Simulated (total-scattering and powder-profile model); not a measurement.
# From distances to a structure

The pair distribution function below belongs to nickel. It was computed for X-rays, with data up to Q = 22 Å⁻¹. What is the structure, and how long is the edge of its cell?

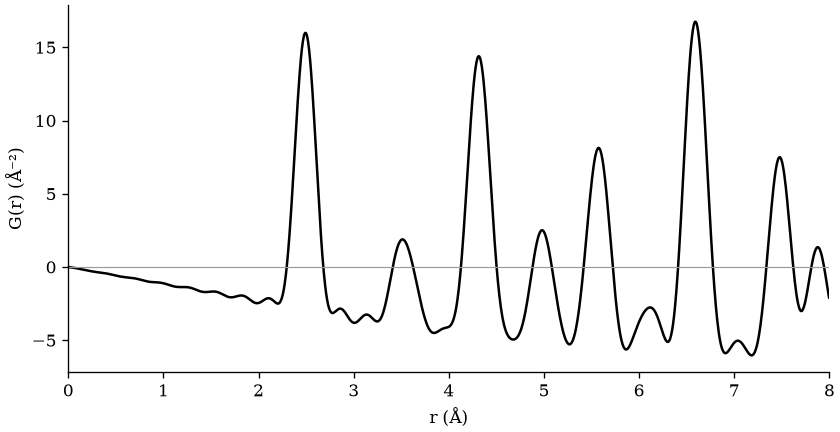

**Solution.** The first three peaks stand at 2.49 Å, 3.51 Å and 4.31 Å, in the ratio 1 : 1.41 : 1.73. That ratio, 1 : √2 : √3, fits a face-centred cubic metal, but a simple cubic one too. The density decides: with 0.0914 atoms/Å³ a face-centred cell of edge √2 r₁ holds 4.0 atoms, as it should, while a simple cubic one of edge r₁ would hold 1.4 in place of one. The edge is a = √2 r₁ = 3.52 Å; the structure of Ni used for the curve has 3.524 Å.
